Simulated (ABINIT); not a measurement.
# Quasiparticle gap of BP (P6_3mc) in ABINIT, part 3 of 3

How does a plane-wave GW calculation on BP (P6_3mc) run from the first input to the gap?

ABINIT 10.8.3; LDA and many-body steps on it, plane waves. Known limits of the many-body steps: not at the basis limit; coarse k mesh.

So far. Step 3 (Bands along the symmetry lines): The gap is 0.925 eV, as in the run before at this level. Step 4 (Empty states on the mesh, 3×3×2 mesh, 38 bands): On this mesh the gap is 0.925 eV.

**5. Screening, 3×3×2 mesh, 34 bands, screening to 87.1 eV**

The RPA dielectric matrix is built and inverted for each q.

This step: RPA screening on LDA, plane waves, norm-conserving pseudopotentials.

Input file run.abi:

```
acell 3*1.0 Angstrom
rprim 
  3.188315636131 0.000000000018 0.000000000000
  -1.594157818081 2.761162336164 0.000000000000
  0.000000000000 0.000000000000 5.290073530000
ntypat 2
znucl 5 15
natom 4
typat 1 1 2 2
xred 
  0.666666666667 0.333333333333 0.500407340000
  0.333333333333 0.666666666667 0.000407340000
  0.666666666667 0.333333333333 0.874592660000
  0.333333333333 0.666666666667 0.374592660000
pp_dirpath "pseudos"
pseudos "B.upf, P.upf"
ecut 34
ngkpt 3 3 2
nshiftk 1
shiftk 0 0 0
kptopt 1
chksymbreak 0
istwfk *1
occopt 1
irdwfk 1
optdriver 3
nband 34
ecuteps 3.2
inclvkb 2
awtr 1
symchi 1
indata_prefix "in"
outdata_prefix "out"
tmpdata_prefix "tmp"
```

Launch:

```bash
$ OMP_NUM_THREADS=1 mpirun -n 4 abinit run.abi > log
```

Numbers of over 12 decimals in the logs are rounded to 6 here.

Output:

```text
.Version 10.8.3 of ABINIT. v10.8.2 released Aug 2026.

 Symmetries : space group P6_3 m c (#186); Bravais hP (primitive hexag.)
[... echo of the input left out ...]
== DATASET  1 ==================================================================
-   mpi_nproc: 4, omp_nthreads: 1 (-1 if OMP is not activated)

--- !DatasetInfo
iteration_state: {dtset: 1, }
dimensions: {natom: 4, nkpt: 6, mband: 34, nsppol: 1, nspinor: 1, nspden: 1, mpw: 2994, }
cutoff_energies: {ecut:  34.0, pawecutdg:  -1.0, }
electrons: {nelect:   1.60000000E+01, charge:   0.00000000E+00, occopt:   1.00000000E+00, tsmear:   1.00000000E-02, }

 SCREENING: Calculation of the susceptibility and dielectric matrices

 Based on a program developped by R.W. Godby, V. Olevano, G. Onida, and L. Reining.
 Incorporated in ABINIT by V. Olevano, G.-M. Rignanese, and M. Torrent.
.Using double precision arithmetic ; gwpc =  8

[... cell and pseudopotentials left out ...]
--------------------------------------------------------------------------------

 ==== K-mesh for the wavefunctions ====
 Number of points in the irreducible wedge :     6
[... list of points left out ...]
 Together with 12 symmetry operations and time-reversal symmetry
 yields    18 points in the full Brillouin Zone.

 ==== Q-mesh for the screening function ====
 Number of points in the irreducible wedge :     6
[... list of points left out ...]
 Together with 12 symmetry operations and time-reversal symmetry
 yields    18 points in the full Brillouin Zone.

 setmesh: FFT mesh size selected  =    18x   18x   36
          total number of points  =        11664

 vcoul_init : cutoff-mode = AUXILIARY_FUNCTION
 q-points for optical limit:   1
     1)      0.000010    0.000020    0.000030

- screening: taking advantage of time-reversal symmetry
- Maximum band index for partially occupied states nbvw = 8
- Remaining bands to be divided among processors   nbcw = 26
- Number of bands treated by each node ~6

 Number of electrons calculated from density =   16.0000; Expected =   16.0000
 average of density, n =  0.050911
 r_s =    1.6738
 omega_plasma =   21.7651 [eV]

 calculating chi0 at frequencies [eV] :
  1    0.000000E+00    0.000000E+00
  2    0.000000E+00    2.176506E+01

--------------------------------------------------------------------------------
  q-point number  1        q = ( 0.000000, 0.000000, 0.000000) [r.l.u.]
--------------------------------------------------------------------------------
[... chi0 elements left out ...]
 For q-point:  0.000010 0.000020 0.000030
  dielectric constant =  12.9549
  dielectric constant without local fields =  14.2754

  Average fulfillment of the sum rule on Im[epsilon] for q-point    1 :     52.80  [%]
[... wings left out ...]
  q-point number  2        q = ( 0.333333, 0.000000, 0.000000) [r.l.u.]
--------------------------------------------------------------------------------
[... chi0 elements left out ...]
  Average fulfillment of the sum rule on Im[epsilon] for q-point    2 :     64.25  [%]

 [... 4 further q-points ...]
```

Elapsed: 2.8 s, on 4 MPI ranks of Arm Neoverse V2, shared host; peak memory 0.1 GiB.

Numbers from this step:

```
ε∞ with local fields, on this mesh, along the program's q direction : 12.95
the same without local fields                                       : 14.28
plasma frequency                                                    : 21.77 eV
plane waves in the screening matrix                                 : 99
```

Local fields lower ε∞ by 9 %. On a Γ-centred mesh this coarse the value itself is usually too large, while a short band sum pulls it down.

**6. Self-energy, 3×3×2 mesh, 34 bands, screening to 87.1 eV**

The self-energy is evaluated for the states that the input lists, and the levels follow from it, in one-shot runs by the linearised quasiparticle equation.

This step: G0W0 on LDA, plane waves, norm-conserving pseudopotentials.

run.abi: that of step 5 with these lines changed.

```diff
@@ -25,8 +25,17 @@
 irdwfk 1
-optdriver 3
+optdriver 4
 nband 34
+gwcalctyp 0
+ecutsigx 34
+symsigma 1
+nkptgw 2
+kptgw 
+  0.0000000000 0.0000000000 0.0000000000
+  0.3333333333 0.3333333333 0.0000000000
+bdgw 
+  7 10
+  6 11
 ecuteps 3.2
-inclvkb 2
-awtr 1
-symchi 1
+irdscr 1
+ppmodel 1
 indata_prefix "in"
```

Output:

```text
.Version 10.8.3 of ABINIT. v10.8.2 released Aug 2026.

 Symmetries : space group P6_3 m c (#186); Bravais hP (primitive hexag.)
[... echo of the input left out ...]
== DATASET  1 ==================================================================
-   mpi_nproc: 4, omp_nthreads: 1 (-1 if OMP is not activated)

--- !DatasetInfo
iteration_state: {dtset: 1, }
dimensions: {natom: 4, nkpt: 6, mband: 34, nsppol: 1, nspinor: 1, nspden: 1, mpw: 2994, }
cutoff_energies: {ecut:  34.0, pawecutdg:  -1.0, }
electrons: {nelect:   1.60000000E+01, charge:   0.00000000E+00, occopt:   1.00000000E+00, tsmear:   1.00000000E-02, }

 SIGMA: Calculation of the GW corrections

 Based on a program developped by R.W. Godby, V. Olevano, G. Onida, and L. Reining.
 Incorporated in ABINIT by V. Olevano, G.-M. Rignanese, and M. Torrent.
.Using double precision arithmetic ; gwpc =  8

[... cell and pseudopotentials left out ...]
--------------------------------------------------------------------------------

 ==== K-mesh for the wavefunctions ====
 Number of points in the irreducible wedge :     6
[... list of points left out ...]
 Together with 12 symmetry operations and time-reversal symmetry
 yields    18 points in the full Brillouin Zone.

 ==== Q-mesh for screening function ====
 Number of points in the irreducible wedge :     6
[... list of points left out ...]
 Together with 12 symmetry operations and time-reversal symmetry
 yields    18 points in the full Brillouin Zone.

 vcoul_init : cutoff-mode = AUXILIARY_FUNCTION
 q-points for optical limit:   1
     1)      0.000010    0.000020    0.000030
 setmesh: FFT mesh size selected  =    27x   27x   54
          total number of points  =        39366

 Number of electrons calculated from density =   16.0000; Expected =   16.0000
 average of density, n =  0.050911
 r_s =    1.6738
 omega_plasma =   21.7651 [eV]

 === KS Band Gaps ===
  >>>> For spin  1
   Minimum direct gap =   2.7295 [eV], located at k-point      :   0.0000  0.0000  0.0000
   Fundamental gap    =   0.9250 [eV], Top of valence bands at :   0.0000  0.0000  0.0000
                                       Bottom of conduction at :   0.3333  0.3333  0.0000
 SIGMA fundamental parameters:
 PLASMON POLE MODEL  1
 number of plane-waves for SigmaX                 2973
 number of plane-waves for SigmaC and W             99
 number of plane-waves for wavefunctions          2973
 number of bands                                    34
 number of independent spin polarizations            1
 number of spinorial components                      1
 number of k-points in IBZ                           6
 number of q-points in IBZ                           6
 number of symmetry operations                      12
 number of k-points in BZ                           18
 number of q-points in BZ                           18
 number of frequencies for dSigma/dE                 9
 frequency step for dSigma/dE [eV]                0.25
 number of omega for Sigma on real axis              0
 max omega for Sigma on real axis  [eV]           0.00
 zcut for avoiding poles [eV]                     0.10

 EPSILON^-1 parameters (SCR file):
 dimension of the eps^-1 matrix on file             99
 dimension of the eps^-1 matrix used                99
 number of plane-waves for wavefunctions          2973
 number of bands                                    34
 number of q-points in IBZ                           6
 number of frequencies                               2
 number of real frequencies                          1
 number of imag frequencies                          1

 matrix elements of self-energy operator (all in [eV])

 Perturbative Calculation

--- !SelfEnergy_ee
iteration_state: {dtset: 1, }
kpoint     : [   0.000,    0.000,    0.000, ]
spin       : 1
KS_gap     :    2.730
QP_gap     :    3.553
Delta_QP_KS:    0.824
data: !SigmaeeData |
     Band     E0 <VxcDFT>   SigX SigC(E0)      Z dSigC/dE  Sig(E)    E-E0       E
        7   7.603 -13.385 -15.355   2.350   0.801  -0.248 -13.080   0.305   7.908
        8   7.603 -13.385 -15.355   2.350   0.801  -0.248 -13.080   0.305   7.908
        9  10.332 -11.841  -6.800  -3.639   0.805  -0.242 -10.712   1.128  11.461
       10  10.332 -11.841  -6.800  -3.639   0.805  -0.242 -10.712   1.128  11.461

--- !SelfEnergy_ee
iteration_state: {dtset: 1, }
kpoint     : [   0.333,    0.333,    0.000, ]
spin       : 1
KS_gap     :    5.738
QP_gap     :    6.682
Delta_QP_KS:    0.943
data: !SigmaeeData |
     Band     E0 <VxcDFT>   SigX SigC(E0)      Z dSigC/dE  Sig(E)    E-E0       E
        6   2.580 -12.132 -15.354   3.277   0.780  -0.281 -12.089   0.043   2.623
        7   2.580 -12.132 -15.354   3.277   0.780  -0.281 -12.089   0.043   2.623
        8   2.790 -12.129 -15.324   3.221   0.783  -0.277 -12.109   0.021   2.810
        9   8.528 -10.277  -5.701  -3.403   0.821  -0.218  -9.313   0.964   9.492
       10  14.875 -12.471  -5.829  -4.808   0.783  -0.277 -11.035   1.437  16.312
       11  14.875 -12.471  -5.829  -4.808   0.783  -0.277 -11.035   1.437  16.312

== END DATASET(S) ==============================================================
================================================================================

 -outvars: echo values of variables after computation  --------
           etotal      0.0000000000E+00
            nband          34
             nkpt           6
          spgroup         186
 [... the other variables as echoed above ...]

 Calculation completed.
```

Wall time 2.2 s (4 MPI ranks); peak memory 0.1 GiB.

Numbers from this step:

* G0W0 gap on the points computed: 1.584 eV
* starting gap on the mesh: 0.9249 eV
* k of the valence top: 0, 0, 0
* k of the conduction bottom: 0.3333, 0.3333, 0
* Z at the valence top: 0.801
* Z at the conduction bottom: 0.821
* least direct G0W0 gap on the computed points: 3.553 eV

The gap on the mesh goes from 0.92 eV to 1.58 eV, a correction of +0.66 eV.

Limits: finite bands, cutoff and mesh; coarse k mesh. v1 is the top filled band, c1 the lowest empty one. The levels before and after the correction (eV, zero at the valence-band top of each column):

```csv
,conduction bottom,valence top
Kohn-Sham,0.92,0.00
G0W0,1.58,0.00
```

```csv
,level,energy (eV)
Kohn-Sham,Γ v2-v1,0.000
Kohn-Sham,Γ c1-c2,2.730
Kohn-Sham,(0.333 0.333 0) v3-v2,-5.023
Kohn-Sham,(0.333 0.333 0) v1,-4.813
Kohn-Sham,(0.333 0.333 0) c1,0.925
Kohn-Sham,(0.333 0.333 0) c2-c3,7.272
G0W0,Γ v2-v1,0.000
G0W0,Γ c1-c2,3.553
G0W0,(0.333 0.333 0) v3-v2,-5.285
G0W0,(0.333 0.333 0) v1,-5.098
G0W0,(0.333 0.333 0) c1,1.584
G0W0,(0.333 0.333 0) c2-c3,8.404
```

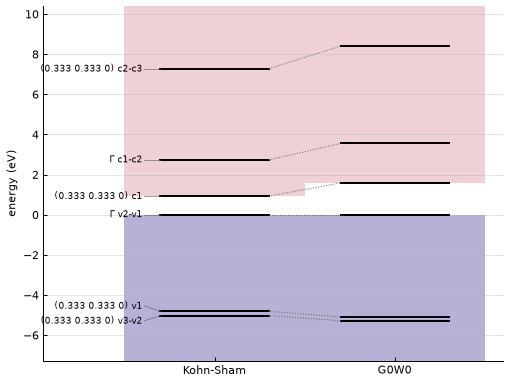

Levels before and after the correction. Shaded: valence and conduction bands.

**7. Where the time went**

Times are wall times on 4 MPI ranks of Arm Neoverse V2, shared host, good to a factor of about two.

```csv
step,time,share,memory (GiB)
ground state,6 s,23 %,0.28
bands along the symmetry lines,9.8 s,38 %,0.29
empty states on the mesh,4.9 s,19 %,0.25
screening,2.8 s,11 %,0.1
self-energy,2.2 s,9 %,0.1
```

**8. What came out**

```json
{"LDA gap": "0.92 eV, indirect", "G0W0 gap on the mesh": "1.58 eV", "GW settings": "3×3×2 mesh, 34 bands, screening to 87.1 eV, Godby-Needs plasmon pole", "known limits": "not at the basis limit; coarse k mesh"}
```

**Reading.** G0W0 moves the gap on the mesh from 0.92 eV to 1.58 eV (+0.66 eV), with Z of 0.80 and 0.82 at the edges. Local fields lower the RPA ε∞ on this mesh from 14.28 to 12.95; a Γ-centred mesh this coarse tends to raise both, most where the direct gap is narrow, while a short band sum lowers them. Only 2 of the mesh's irreducible points were corrected, so a valley elsewhere could overtake. The dearest step here is «bands along the symmetry lines». Bands and cutoff are finite, so the gap is not at the basis limit. The miss can reach some tenths of an eV and take either sign; the mesh is an error of its own. In the G0W0 run levels were corrected at 2 k points alone, so a gap called «on the mesh» is the least over those, and an edge elsewhere would be missed. The 3×3×2 mesh is coarse for this cell, which bears on the long-range parts of exchange and screening.

[Paths, hosts, dates, memory and timing lines, banners, echoed tables and standing remarks are left out of the program output.]

[Logs are printed without paths, hosts, clocks, repeated set-up lines and the standing remarks that a program may print on its own settings, such as how far it seeks lower states.]

[Runs of the session that timed out or met a known fault of the program may be left out.]

[Hosts, paths, dates, database ids (printed as entryN), source tags and the programs' standing remarks are cut or masked in the printed files.]

[G0W0 gaps are taken among the corrected bands and points alone; a level outside them can change the order at an edge.]

[Where the unnamed code stands beside ABINIT at settings called matched, ABINIT's density can come from a denser mesh and the files from another edition; pairs whose starting gaps differed by over 0.03 eV were left out, so agreement reads better than it is.]
